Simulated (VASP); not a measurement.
**Te: what each functional gives, and what it costs**

Wanted: bands and gap of Te from one functional after another. The levels: LDA, PBEsol, PBE, r2SCAN, TB-mBJ, TPSS, HSE06, B3LYP, HSE03, HSEsol, r2SCAN0, PBE + SOC, HSE06 + SOC and TB-mBJ + SOC. LASPH is on for some levels and off for others; the table marks which. The start is a cell from a database of measured crystal structures.

Method: LDA; plane waves and PAW (Te), in the first sound run; inputs show where later runs differ, in VASP 6.6.1.

## 1. Starting point

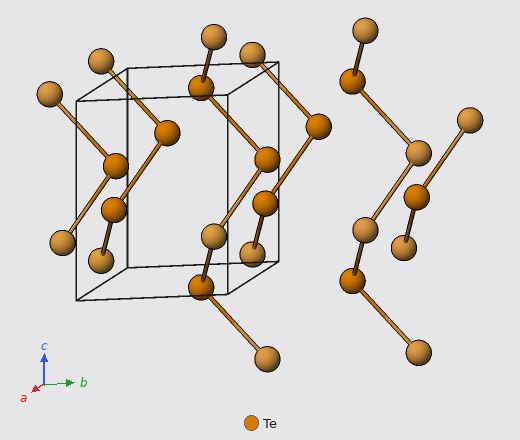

Start, viewed slightly off an axis; tellurium orange. 1×2×1 cells are drawn. Some periodic images of atoms are drawn too.

## 2. Bands with LDA, k 4×4×3

The mesh alone shows little of the dispersion and can miss band extrema, so KPOINTS_OPT adds a path through the symmetry points after the self-consistent cycle. LDA, the lowest rung, knows the local density alone.

Contents of INCAR:

```
SYSTEM = Te
PREC = Accurate
ENCUT = 400
EDIFF = 1E-06
NELM = 100
ISMEAR = 0
SIGMA = 0.02
LREAL = .FALSE.
ALGO = Normal
GGA = CA
NBANDS = 22
LORBIT = 11
LWAVE = .FALSE.
LCHARG = .FALSE.
KPAR = 4
```

Contents of POSCAR:

```
Te
1.0
    4.4572000000      0.0000000000      0.0000000000
   -2.2286000000      3.8600484297      0.0000000000
    0.0000000000      0.0000000000      5.9290000000
Te
3
Direct
    0.2633000000      0.0000000000      0.3333333333
    0.0000000000      0.2633000000      0.6666666667
    0.7367000000      0.7367000000      0.0000000000
```

Contents of KPOINTS:

```
Automatic mesh
0
Gamma
4 4 3
0 0 0
```

Contents of KPOINTS_OPT:

```
Line mode
16
Line-mode
Reciprocal
  0.00000000   0.00000000   0.00000000 GAMMA
  0.50000000   0.00000000   0.00000000 M

  0.50000000   0.00000000   0.00000000 M
  0.33333333   0.33333333   0.00000000 K

  0.33333333   0.33333333   0.00000000 K
  0.00000000   0.00000000   0.00000000 GAMMA

  0.00000000   0.00000000   0.00000000 GAMMA
  0.00000000   0.00000000   0.50000000 A

  0.00000000   0.00000000   0.50000000 A
  0.50000000   0.00000000   0.50000000 L

  0.50000000   0.00000000   0.50000000 L
  0.33333333   0.33333333   0.50000000 H

  0.33333333   0.33333333   0.50000000 H
  0.00000000   0.00000000   0.50000000 A

  0.50000000   0.00000000   0.50000000 L
  0.50000000   0.00000000   0.00000000 M

  0.33333333   0.33333333   0.00000000 K
  0.33333333   0.33333333   0.50000000 H
```

Potentials, in the order of the species: Te (PBE family, release 64).

Command:

```console
mpirun -np 4 vasp_std
```

Numbers of over 12 decimals in the logs are rounded to 6 here.

The log of the run:

```text
[banner, memory and clock lines left out]
running    4 mpi-ranks, on    1 nodes
 distrk:  each k-point on    1 cores,    4 groups
 distr:  one band on    1 cores,    1 groups

 POSCAR found type information on POSCAR Te
 POSCAR found :  1 types and       3 ions
|                                                                             |
|               ----> ADVICE to this user running VASP <----                  |
|                                                                             |
|     You enforced a specific xc type in the INCAR file but a different       |
|     [... a line on the potential file left out ...]
|     I HOPE YOU KNOW WHAT YOU ARE DOING!                                     |
|                                                                             |

 LDA part: xc-table for (Slater(with rela. corr.)+CA(PZ))
 , standard interpolation
 POSCAR, INCAR and KPOINTS ok, starting setup
 FFT: planning ... GRIDC
 FFT: planning ... GRID_SOFT
 FFT: planning ... GRID
 WAVECAR not read
 entering main loop
       N       E                     dE             d eps       ncg     rms          rms(c)
DAV:   1     0.574882557310E+02    0.57488E+02   -0.52916E+03   396   0.532E+02
DAV:   2    -0.742880972347E+01   -0.64917E+02   -0.61242E+02   530   0.102E+02
DAV:   3    -0.113158315045E+02   -0.38870E+01   -0.38536E+01   486   0.257E+01
DAV:   4    -0.113870355197E+02   -0.71204E-01   -0.71197E-01   470   0.404E+00
DAV:   5    -0.113884750811E+02   -0.14396E-02   -0.14395E-02   506   0.521E-01    0.122E+01
DAV:   6    -0.113463958453E+02    0.42079E-01   -0.17186E-02   450   0.604E-01    0.771E+00
DAV:   7    -0.113315251029E+02    0.14871E-01   -0.41310E-02   480   0.860E-01    0.311E-01
DAV:   8    -0.113304502497E+02    0.10749E-02   -0.72820E-03   432   0.376E-01    0.140E-01
DAV:   9    -0.113304668058E+02   -0.16556E-04   -0.21476E-04   486   0.689E-02    0.102E-01
DAV:  10    -0.113304690164E+02   -0.22106E-05   -0.12696E-05   478   0.192E-02    0.360E-02
DAV:  11    -0.113304649923E+02    0.40242E-05   -0.63404E-06   468   0.121E-02    0.641E-03
DAV:  12    -0.113304648565E+02    0.13576E-06   -0.84527E-07   270   0.428E-03
   1 F= -.11330465E+02 E0= -.11330465E+02  d E =-.135738E-20
 Start KPOINTS_OPT (optional k-point list driver)
k-point batch [1-9\144]
       N       E                     dE             ncg
DAV:   1     0.712876278662E+03    0.73183E+02      396
DAV:   2     0.987446746519E+02   -0.61413E+03      546
DAV:   3     0.533676623730E+02   -0.45377E+02      444
DAV:   4     0.526203764331E+02   -0.74729E+00      478
DAV:   5     0.526019871698E+02   -0.18389E-01      456
DAV:   6     0.526010904151E+02   -0.89675E-03      520
DAV:   7     0.526010821175E+02   -0.82976E-05      452
DAV:   8     0.526010817307E+02   -0.38685E-06      370
[...]
k-point batch [136-144\144]
       N       E                     dE             ncg
DAV:   1     0.576214693231E+03   -0.37722E+04      396
DAV:   2     0.207218756137E+02   -0.55549E+03      508
DAV:   3    -0.118152314411E+02   -0.32537E+02      498
DAV:   4    -0.124173088710E+02   -0.60208E+00      510
DAV:   5    -0.124253140304E+02   -0.80052E-02      498
DAV:   6    -0.124256565901E+02   -0.34256E-03      548
DAV:   7    -0.124256677571E+02   -0.11167E-04      450
DAV:   8    -0.124256683264E+02   -0.56935E-06      372
```

It took 48 s on 4 MPI ranks of AMD EPYC 7R43, shared host; peak memory 0.61 GiB.

The logs omit lines about the potential files and the build; timing stands in the text.

From OUTCAR (step 2):

```text
ion  position               nearest neighbor table
   1  0.263  0.000  0.333-   3 2.84   2 2.84   3 3.49   3 3.49   2 3.49   2 3.49
   2  0.000  0.263  0.667-   3 2.84   1 2.84   3 3.49   3 3.49   1 3.49   1 3.49
   3  0.737  0.737  0.000-   2 2.84   1 2.84   1 3.49   2 3.49   2 3.49   1 3.49

  LATTYP: Found a hexagonal cell.
 ALAT       =     4.4572000000
 C/A-ratio  =     1.3302073050

 Subroutine GETGRP returns: Found  6 space group operations
 (whereof  2 operations were pure point group operations)

The static configuration has the point symmetry C_2 .
 The point group associated with its full space group is D_3 .

 Found      9 irreducible k-points:

   k-points           NKPTS =      9   k-points in BZ     NKDIM =      9   number of bands    NBANDS=     22

   dimension x,y,z NGX =    30 NGY =   30 NGZ =   40
   dimension x,y,z NGXF=    60 NGYF=   60 NGZF=   80

   ENCUT  =  400.0 eV  29.40 Ry    5.42 a.u.   7.27  7.27  9.67*2*pi/ulx,y,z

   NELECT =      18.0000    total number of electrons

 k-points in reciprocal lattice and weights: Automatic mesh
   0.00000000  0.00000000  0.00000000       0.021
   0.25000000  0.00000000  0.00000000       0.125
   0.50000000  0.00000000  0.00000000       0.062
   0.25000000  0.25000000  0.00000000       0.125
   0.00000000  0.00000000  0.33333333       0.042
   0.25000000  0.00000000  0.33333333       0.125
   0.00000000  0.25000000  0.33333333       0.125
   0.50000000  0.00000000  0.33333333       0.125
   0.25000000  0.25000000  0.33333333       0.250

 average (electrostatic) potential at core
       1 -88.8456       2 -88.8456       3 -88.8456

 E-fermi :   5.5022

 k-point     1 :       0.0000    0.0000    0.0000
  band No.  band energies     occupation
    ...
      5       2.8453      2.00000
      6       2.8453      2.00000
      7       3.9975      2.00000
      8       3.9975      2.00000
      9       4.9195      2.00000
     10       6.6489      0.00000
     11       6.6489      0.00000
     12       7.2811      0.00000
     13      10.5320      0.00000
     14      10.5320      0.00000
    ...

 k-point     2 :       0.2500    0.0000    0.0000
  band No.  band energies     occupation
    ...
      5       1.7487      2.00000
      6       2.2847      2.00000
      7       4.0682      2.00000
      8       4.6173      2.00000
      9       4.8448      2.00000
     10       6.5317      0.00000
     11       6.7429      0.00000
     12       7.6171      0.00000
     13       9.4338      0.00000
     14      10.8545      0.00000
    ...

 k-point     3 :       0.5000    0.0000    0.0000
  band No.  band energies     occupation
    ...
      5       1.2067      2.00000
      6       2.1128      2.00000
      7       2.1563      2.00000
      8       4.5292      2.00000
      9       4.8089      2.00000
     10       6.5375      0.00000
     11       6.6423      0.00000
     12       8.6015      0.00000
     13       9.3855      0.00000
     14      12.8457      0.00000
    ...

  Total       -0.6039176     -0.6039176     -0.6584277      0.0000000      0.0000000      0.0000000
  in kB       -9.4853188     -9.4853188    -10.3414723      0.0000000      0.0000000      0.0000000
  external PRESSURE =      -9.7707033 kB  Pullay stress =       0.0000000 kB

  energy-cutoff  :      400.00
  volume of cell :      102.01
      direct lattice vectors                 reciprocal lattice vectors
     4.457200000  0.000000000  0.000000000     0.224356098  0.129532054  0.000000000
    -2.228600000  3.860048430  0.000000000     0.000000000  0.259064107  0.000000000
     0.000000000  0.000000000  5.929000000     0.000000000  0.000000000  0.168662506

 POSITION                                       TOTAL-FORCE (eV/Angst)
 -----------------------------------------------------------------------------------
      1.17358      0.00000      1.97633         0.254912     -0.000000     -0.000000
     -0.58679      1.01635      3.95267        -0.127456      0.220760      0.000000
      1.64181      2.84370      0.00000        -0.127456     -0.220760      0.000000
 -----------------------------------------------------------------------------------
    total drift:                               -0.000000     -0.000000     -0.000000

  FREE ENERGIE OF THE ION-ELECTRON SYSTEM (eV)
  ---------------------------------------------------
  free  energy   TOTEN  =       -11.3304648565 eV

  energy  without entropy=      -11.3304648565  energy(sigma->0) =      -11.33046486

 total charge
# of ion       s       p       d       tot
------------------------------------------
    1        1.440   1.822   0.043   3.306
    2        1.440   1.822   0.043   3.306
    3        1.440   1.822   0.043   3.306
--------------------------------------------------
tot          4.321   5.465   0.130   9.917

[... 3 further parts left out ...]
```

Spin-orbit coupling is off here; with elements this heavy it splits and shifts levels by tenths of an eV or more. The PAW data sets were made with PBE, though LDA sets exist; this is a small mismatch.

Numbers from this step:

| Quantity | Value |
| --- | --- |
| SCF cycles | 12 |
| electrons | 18 |
| bands | 22 |
| irreducible k-points | 9 |
| symmetry operations | 6 |
| free energy (TOTEN) | -11.33 eV |
| Fermi energy | 5.502 eV |
| pressure | -0.9771 GPa |
| metallic | no |
| least gap on mesh and path | 0.06000 eV |
| least direct gap on mesh and path | 0.09640 eV |
| valence top at k | 0.3333, 0.3333, 0.4667 |
| conduction bottom at k | 0.3333, 0.3333, 0.5 |
| least direct gap at k | 0.3333, 0.3333, 0.5 |

The electronic bands at the labelled points (eV, zero at the valence-band top; v1 is the highest filled band, c1 the lowest empty one):

| point | v4 | v3 | v2 | v1 | c1 | c2 | c3 | c4 |
| --- | --- | --- | --- | --- | --- | --- | --- | --- |
| Γ | -2.84 | -1.69 | -1.69 | -0.77 | 0.96 | 0.96 | 1.59 | 4.84 |
| M | -3.57 | -3.53 | -1.16 | -0.88 | 0.85 | 0.96 | 2.91 | 3.70 |
| K | -3.11 | -3.11 | -2.93 | -2.67 | 2.82 | 2.82 | 3.17 | 4.72 |
| Γ | -2.84 | -1.69 | -1.69 | -0.77 | 0.96 | 0.96 | 1.59 | 4.84 |
| A | -2.70 | -1.36 | -1.09 | -1.09 | 0.48 | 0.50 | 0.50 | 3.95 |
| L | -3.71 | -2.44 | -2.09 | -0.26 | 0.70 | 1.88 | 2.50 | 4.45 |
| H | -5.04 | -1.08 | -0.04 | -0.04 | 0.06 | 1.39 | 1.39 | 5.75 |
| A | -2.70 | -1.36 | -1.09 | -1.09 | 0.48 | 0.50 | 0.50 | 3.95 |
| jump to L | -3.71 | -2.44 | -2.09 | -0.26 | 0.70 | 1.88 | 2.50 | 4.45 |
| M | -3.57 | -3.53 | -1.16 | -0.88 | 0.85 | 0.96 | 2.91 | 3.70 |
| jump to K | -3.11 | -3.11 | -2.93 | -2.67 | 2.82 | 2.82 | 3.17 | 4.72 |
| H | -5.04 | -1.08 | -0.04 | -0.04 | 0.06 | 1.39 | 1.39 | 5.75 |

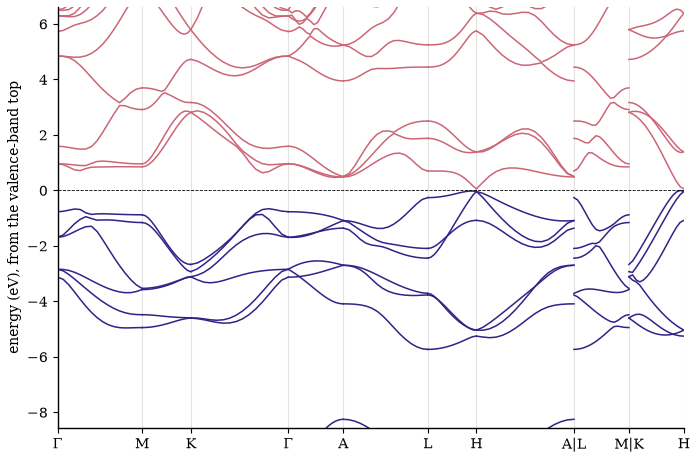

Electronic bands along the path; lines of filled and empty bands in two colours.

Force by atom:

| atom | x (eV/Å) | y (eV/Å) | z (eV/Å) | size |
| --- | --- | --- | --- | --- |
| Te1 | 0.255 | 0.000 | 0.000 | 0.255 |
| Te2 | -0.127 | 0.221 | 0.000 | 0.255 |
| Te3 | -0.127 | -0.221 | 0.000 | 0.255 |

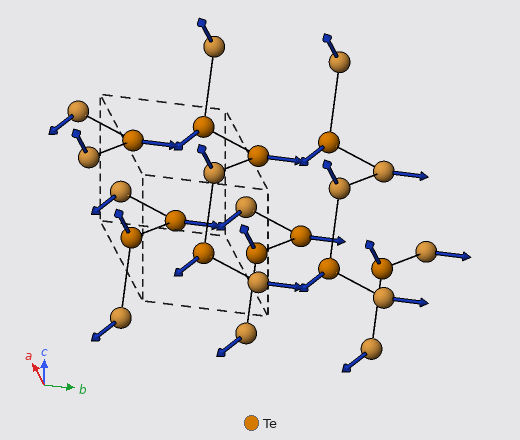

Force as arrows, the longest 0.255 eV/Å. 1×2×1 cells are drawn. Some periodic images of atoms are drawn too.

The gap is 0.06 eV, indirect. So small a gap away from the labelled points may be a crossing that the sampling misses.

## 3. Bands with PBEsol, k 4×4×3

This step: PBEsol; plane waves and PAW (Te) (VASP 6.6.1).

PBEsol restores the gradient expansion of exchange and is tuned for the cells of solids.

Changes to INCAR since step 2:

```diff
@@ -9,3 +9,3 @@
 ALGO = Normal
-GGA = CA
+GGA = PS
 NBANDS = 22
```

POSCAR is that of step 2.

KPOINTS is that of step 2.

KPOINTS_OPT is that of step 2.

Command:

```console
mpirun -np 4 vasp_std
```

The log of the run:

```text
[banner, memory and clock lines left out]
running    4 mpi-ranks, on    1 nodes
 distrk:  each k-point on    1 cores,    4 groups
 distr:  one band on    1 cores,    1 groups

 POSCAR found type information on POSCAR Te
 POSCAR found :  1 types and       3 ions
 [... a notice as in an earlier step ...]

 LDA part: xc-table for (Slater+PW92), standard interpolation
 POSCAR, INCAR and KPOINTS ok, starting setup
 FFT: planning ... GRIDC
 FFT: planning ... GRID_SOFT
 FFT: planning ... GRID
 WAVECAR not read
 entering main loop
       N       E                     dE             d eps       ncg     rms          rms(c)
DAV:   1     0.580679165718E+02    0.58068E+02   -0.52878E+03   396   0.532E+02
DAV:   2    -0.659878970547E+01   -0.64667E+02   -0.60995E+02   530   0.102E+02
DAV:   3    -0.104659635977E+02   -0.38672E+01   -0.38342E+01   486   0.257E+01
DAV:   4    -0.105374702108E+02   -0.71507E-01   -0.71499E-01   470   0.404E+00
DAV:   5    -0.105389111434E+02   -0.14409E-02   -0.14409E-02   506   0.520E-01    0.126E+01
DAV:   6    -0.105037660797E+02    0.35145E-01   -0.16058E-02   450   0.603E-01    0.802E+00
DAV:   7    -0.104922838032E+02    0.11482E-01   -0.39175E-02   486   0.874E-01    0.328E-01
DAV:   8    -0.104912822452E+02    0.10016E-02   -0.70683E-03   432   0.370E-01    0.140E-01
DAV:   9    -0.104913032841E+02   -0.21039E-04   -0.21209E-04   486   0.693E-02    0.105E-01
DAV:  10    -0.104913135364E+02   -0.10252E-04   -0.18041E-05   464   0.228E-02    0.272E-02
DAV:  11    -0.104913089891E+02    0.45473E-05   -0.70759E-06   474   0.131E-02    0.603E-03
DAV:  12    -0.104913089219E+02    0.67158E-07   -0.90062E-07   276   0.457E-03
   1 F= -.10491309E+02 E0= -.10491309E+02  d E =-.359850E-16
 Start KPOINTS_OPT (optional k-point list driver)
k-point batch [1-9\144]
       N       E                     dE             ncg
DAV:   1     0.733524496491E+03    0.93831E+02      396
DAV:   2     0.120947088620E+03   -0.61258E+03      546
DAV:   3     0.757456593047E+02   -0.45201E+02      444
DAV:   4     0.749924018749E+02   -0.75326E+00      478
DAV:   5     0.749738202150E+02   -0.18582E-01      444
DAV:   6     0.749729182550E+02   -0.90196E-03      532
DAV:   7     0.749729099590E+02   -0.82960E-05      440
DAV:   8     0.749729095733E+02   -0.38564E-06      370
[...]
k-point batch [136-144\144]
       N       E                     dE             ncg
DAV:   1     0.597080042567E+03   -0.37513E+04      396
DAV:   2     0.429353443838E+02   -0.55414E+03      508
DAV:   3     0.104642363488E+02   -0.32471E+02      498
DAV:   4     0.985810915322E+01   -0.60613E+00      502
DAV:   5     0.984808353823E+01   -0.10026E-01      498
DAV:   6     0.984764292421E+01   -0.44061E-03      554
DAV:   7     0.984763155496E+01   -0.11369E-04      458
DAV:   8     0.984763098429E+01   -0.57067E-06      378
```

The job ended after 49 s (4 MPI ranks; peak memory 0.64 GiB).

From OUTCAR (step 3):

```text
 Found      9 irreducible k-points:

   NELECT =      18.0000    total number of electrons

 E-fermi :   5.6215

 k-point     1 :       0.0000    0.0000    0.0000
  band No.  band energies     occupation
    ...
      5       2.9826      2.00000
      6       2.9826      2.00000
      7       4.1289      2.00000
      8       4.1289      2.00000
      9       5.0544      2.00000
     10       6.7992      0.00000
     11       6.7992      0.00000
     12       7.4301      0.00000
     13      10.6428      0.00000
     14      10.6428      0.00000
    ...

 k-point     2 :       0.2500    0.0000    0.0000
  band No.  band energies     occupation
    ...
      5       1.8818      2.00000
      6       2.4162      2.00000
      7       4.2017      2.00000
      8       4.7506      2.00000
      9       4.9786      2.00000
     10       6.6799      0.00000
     11       6.8923      0.00000
     12       7.7680      0.00000
     13       9.5502      0.00000
     14      10.9716      0.00000
    ...

  Total       -0.1406855     -0.1406855     -0.1048426      0.0000000     -0.0000000      0.0000000
  in kB       -2.2096512     -2.2096512     -1.6466905      0.0000000     -0.0000000      0.0000000
  external PRESSURE =      -2.0219977 kB  Pullay stress =       0.0000000 kB

 POSITION                                       TOTAL-FORCE (eV/Angst)
 -----------------------------------------------------------------------------------
      1.17358      0.00000      1.97633         0.277827     -0.000000      0.000000
     -0.58679      1.01635      3.95267        -0.138914      0.240605      0.000000
      1.64181      2.84370      0.00000        -0.138914     -0.240605      0.000000
 -----------------------------------------------------------------------------------
    total drift:                               -0.000000     -0.000001     -0.000000

  FREE ENERGIE OF THE ION-ELECTRON SYSTEM (eV)
  ---------------------------------------------------
  free  energy   TOTEN  =       -10.4913089219 eV

  energy  without entropy=      -10.4913089219  energy(sigma->0) =      -10.49130892

 total charge
# of ion       s       p       d       tot
------------------------------------------
    1        1.433   1.817   0.044   3.294
    2        1.433   1.817   0.044   3.294
    3        1.433   1.817   0.044   3.294
--------------------------------------------------
tot          4.298   5.452   0.132   9.881

[... 9 parts as in an earlier step ...]

[... 5 further parts left out ...]
```

The PAW data sets were made with PBE, which is usual practice but a small mismatch for other functionals.

Numbers from this step:

| Item | Value |
| --- | --- |
| free energy (TOTEN) | -10.49 eV |
| Fermi energy | 5.622 eV |
| pressure | -0.2022 GPa |
| least gap on mesh and path | 0.07130 eV |
| least direct gap on mesh and path | 0.1076 eV |

The electronic bands at the labelled points (eV, zero at the valence-band top; v1 is the highest filled band, c1 the lowest empty one):

| point | v4 | v3 | v2 | v1 | c1 | c2 | c3 | c4 |
| --- | --- | --- | --- | --- | --- | --- | --- | --- |
| Γ | -2.84 | -1.70 | -1.70 | -0.77 | 0.97 | 0.97 | 1.61 | 4.82 |
| M | -3.58 | -3.54 | -1.16 | -0.88 | 0.86 | 0.96 | 2.89 | 3.73 |
| K | -3.12 | -3.12 | -2.93 | -2.67 | 2.83 | 2.83 | 3.19 | 4.70 |
| Γ | -2.84 | -1.70 | -1.70 | -0.77 | 0.97 | 0.97 | 1.61 | 4.82 |
| A | -2.70 | -1.37 | -1.09 | -1.09 | 0.49 | 0.51 | 0.51 | 3.91 |
| L | -3.71 | -2.45 | -2.10 | -0.26 | 0.71 | 1.89 | 2.51 | 4.43 |
| H | -5.04 | -1.09 | -0.04 | -0.04 | 0.07 | 1.40 | 1.40 | 5.73 |
| A | -2.70 | -1.37 | -1.09 | -1.09 | 0.49 | 0.51 | 0.51 | 3.91 |
| jump to L | -3.71 | -2.45 | -2.10 | -0.26 | 0.71 | 1.89 | 2.51 | 4.43 |
| M | -3.58 | -3.54 | -1.16 | -0.88 | 0.86 | 0.96 | 2.89 | 3.73 |
| jump to K | -3.12 | -3.12 | -2.93 | -2.67 | 2.83 | 2.83 | 3.19 | 4.70 |
| H | -5.04 | -1.09 | -0.04 | -0.04 | 0.07 | 1.40 | 1.40 | 5.73 |

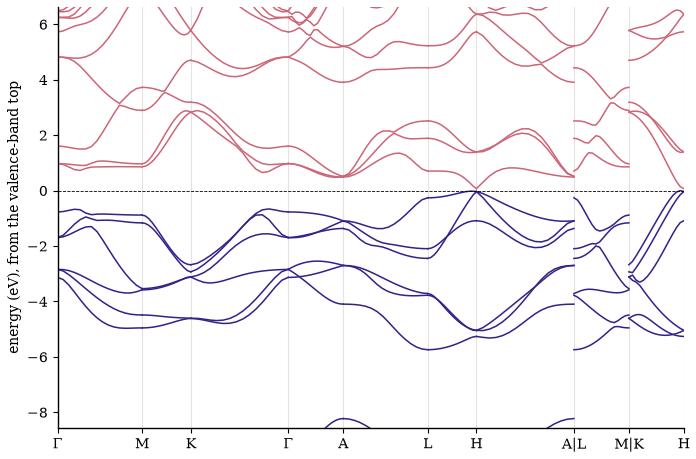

Electronic bands along the path; lines of filled and empty bands in two colours.

Force by atom:

| atom | x (eV/Å) | y (eV/Å) | z (eV/Å) | size |
| --- | --- | --- | --- | --- |
| Te1 | 0.278 | 0.000 | 0.000 | 0.278 |
| Te2 | -0.139 | 0.241 | 0.000 | 0.278 |
| Te3 | -0.139 | -0.241 | 0.000 | 0.278 |

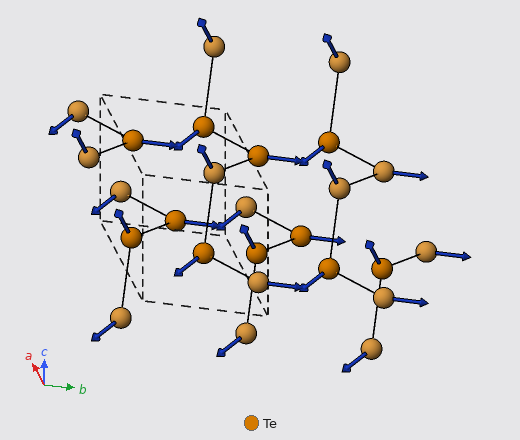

Force as arrows, the longest 0.278 eV/Å. 1×2×1 cells are drawn. Some periodic images of atoms are drawn too.

The gap is 0.07 eV, indirect. So small a gap away from the labelled points may be a crossing that the sampling misses. Against LDA that is +0.01 eV; the cost is about the same.

[end of part 1 of 6]

[Lines on the potential files, build, host, timing and source positions are cut from VASP's logs without a mark.]

[Logs are printed without paths, hosts, clocks, repeated set-up lines and the standing remarks that a program may print on its own settings, such as how far it seeks lower states.]

[Hosts, paths, dates, database ids (printed as entryN), source tags and the programs' standing remarks are cut or masked in the printed files.]

[A measured line is paired with the nearest computed mode of its activity, which favours agreement.]

[In band tables of VASP the shares of atoms and orbitals are scaled to a sum of 1 inside the atoms' spheres.]
